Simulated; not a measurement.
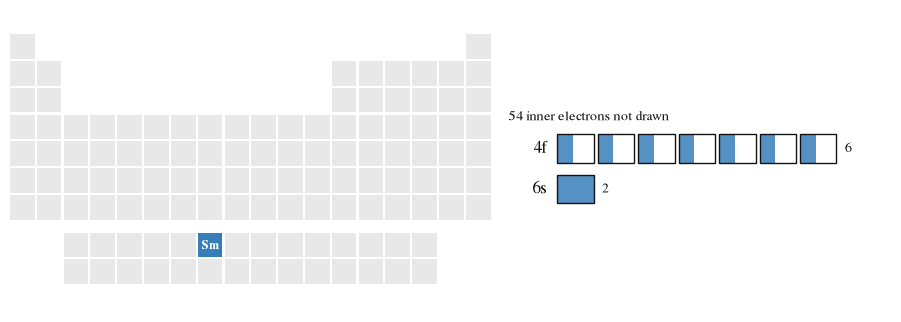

**Figure 1.** Left, the place of samarium in the periodic table; right, the outer shells as the input fills them: a box for each of the 2l + 1 orbitals, shaded by the share of the shell that is filled, with the electron count at the right.

## Run report: Sm, atomic calculation

- system: the neutral samarium atom in the configuration [Xe] 4f6 6s2.
- method: scalar-relativistic Kohn-Sham, PBE, spin-unpolarised, spherical densities, finite nucleus (the in-house radial solver)

## Input file
```
Z 62
configuration [Xe] 4f6 6s2
relativity scalar-relativistic
functional pbe,pbe
spin unpolarised
nucleus finite rms 5.0819 fm
c 137.035999084
```

Energies in input and log are in hartree, lengths in bohr (the nuclear radius in fm).

Hardware: 1 CPU thread, shared host.

## Log
```
1s      1   2.0000       -1715.18245257
2s      1   2.0000        -280.28629217
2p      1   6.0000        -250.04358038
3s      1   2.0000         -61.40998850
3p      1   6.0000         -51.95360955
3d      1  10.0000         -39.14736713
4s      1   2.0000         -12.20221176
4p      1   6.0000          -9.09450783
4d      1  10.0000          -4.73341908
4f      1   6.0000          -0.09088483
5s      1   2.0000          -1.58989377
5p      1   6.0000          -0.85379674
6s      1   2.0000          -0.13165873
Etot -10426.528815695421
Ekin 11143.88390364862
Encl -25381.24382400563
Eh 4046.067860805172
Exc -235.23675614358416
err 4.057171936084455e-09
it 15
```

## Orbitals

| orbital | occupation | energy (eV) | ⟨r⟩ (bohr) | outer maximum (bohr) |
| --- | --- | --- | --- | --- |
| 1s | 2 | −46672.5 | 0.02274 | 0.0145 |
| 2s | 2 | −7627.0 | 0.09701 | 0.0822 |
| 2p | 6 | −6804.0 | 0.08547 | 0.0664 |
| 3s | 2 | −1671.1 | 0.2549 | 0.234 |
| 3p | 6 | −1413.7 | 0.2533 | 0.229 |
| 3d | 10 | −1065.3 | 0.2310 | 0.188 |
| 4s | 2 | −332.039 | 0.5792 | 0.539 |
| 4p | 6 | −247.474 | 0.6132 | 0.563 |
| 4d | 10 | −128.803 | 0.6706 | 0.587 |
| 5s | 2 | −43.263 | 1.410 | 1.26 |
| 5p | 6 | −23.233 | 1.661 | 1.43 |
| 6s | 2 | −3.583 | 4.321 | 3.68 |
| 4f | 6 | −2.473 | 1.020 | 0.613 |

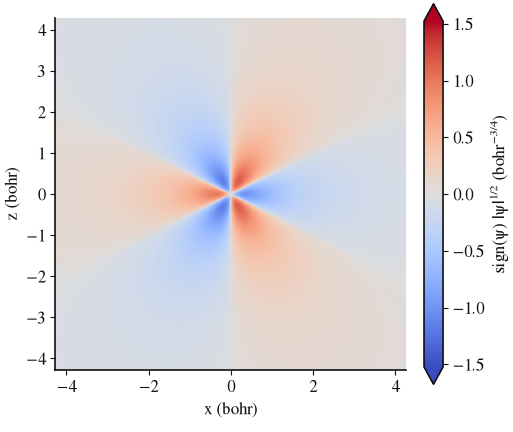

**Figure 2.** One occupied orbital is shown. In the xz plane through the nucleus, the colour gives the signed square root of ψ. The radial function comes from the spherical calculation and is multiplied by a real spherical harmonic; the overall sign is chosen so that the largest lobe of P(r) is positive; at the scalar-relativistic level it is the large component. It is 4f(xz²). It has the nodal plane yz and two cones about z and no radial node. The maximum of P² lies at 0.613 bohr, ⟨r⟩ = 1.02 bohr, 90 % of the charge lies within 1.80 bohr, and the eigenvalue is −2.47 eV, with 6 electrons in the shell.

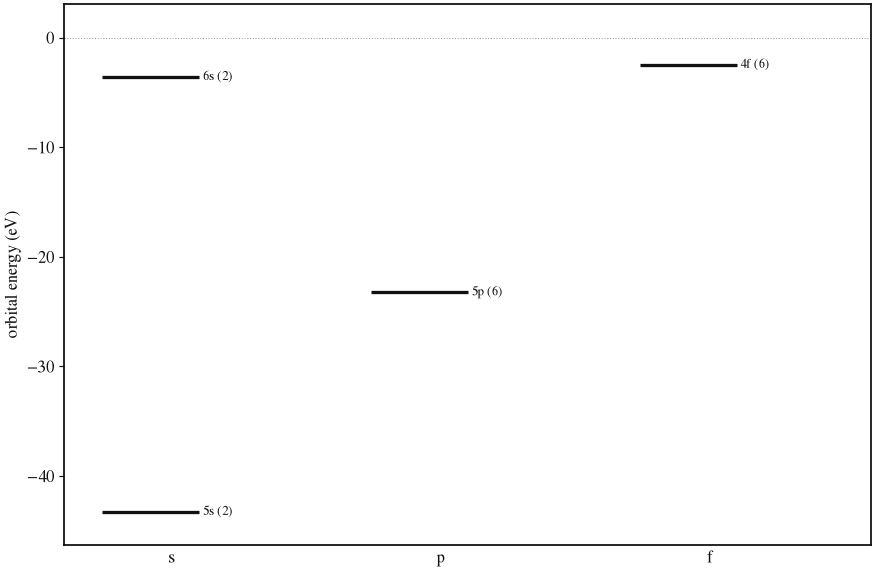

**Figure 3.** The outer levels are drawn (occupations in brackets). The highest occupied level is 4f at −2.47 eV. From the top down the occupied levels run 4f (−2.47 eV), 6s (−3.58 eV), 5p (−23.2 eV), 5s (−43.3 eV).

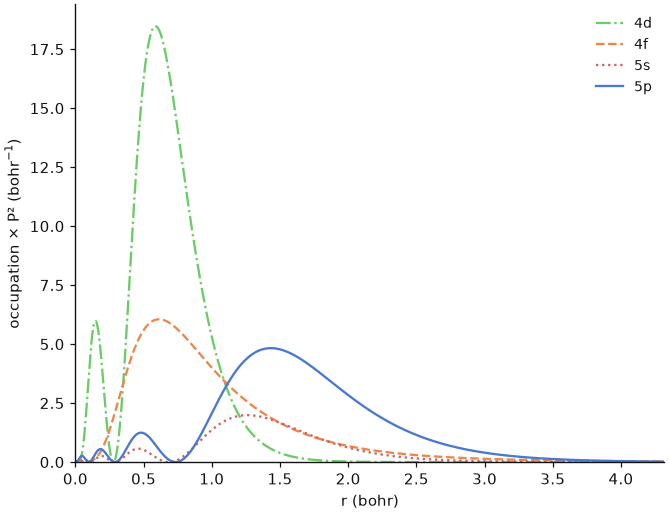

**Figure 4.** The radial probability densities P² of 4f, 5p, 5s and 4d, each times its occupation. 4d: outer maximum at 0.587 bohr, ⟨r⟩ = 0.671 bohr, 1 node, eigenvalue −128.8 eV; 4f: outer maximum at 0.613 bohr, ⟨r⟩ = 1.02 bohr, 0 nodes, eigenvalue −2.47 eV; 5s: outer maximum at 1.26 bohr, ⟨r⟩ = 1.41 bohr, 4 nodes, eigenvalue −43.3 eV; 5p: outer maximum at 1.43 bohr, ⟨r⟩ = 1.66 bohr, 3 nodes, eigenvalue −23.2 eV. The innermost lobes are too small to be seen at this scale.

## Key numbers

```
                       quantity                value
                        outcome            converged
                   total energy  −10426.5288 hartree
                 kinetic energy   11143.8839 hartree
        electron–nucleus energy  −25381.2438 hartree
                 Hartree energy    4046.0679 hartree
    exchange–correlation energy  −235.236756 hartree
radius at density 0.001 e/bohr³            5.29 bohr
                 SCF iterations                   15
```

Timing: the run behind this took 0.18 s of wall time on one thread (processor not recorded).
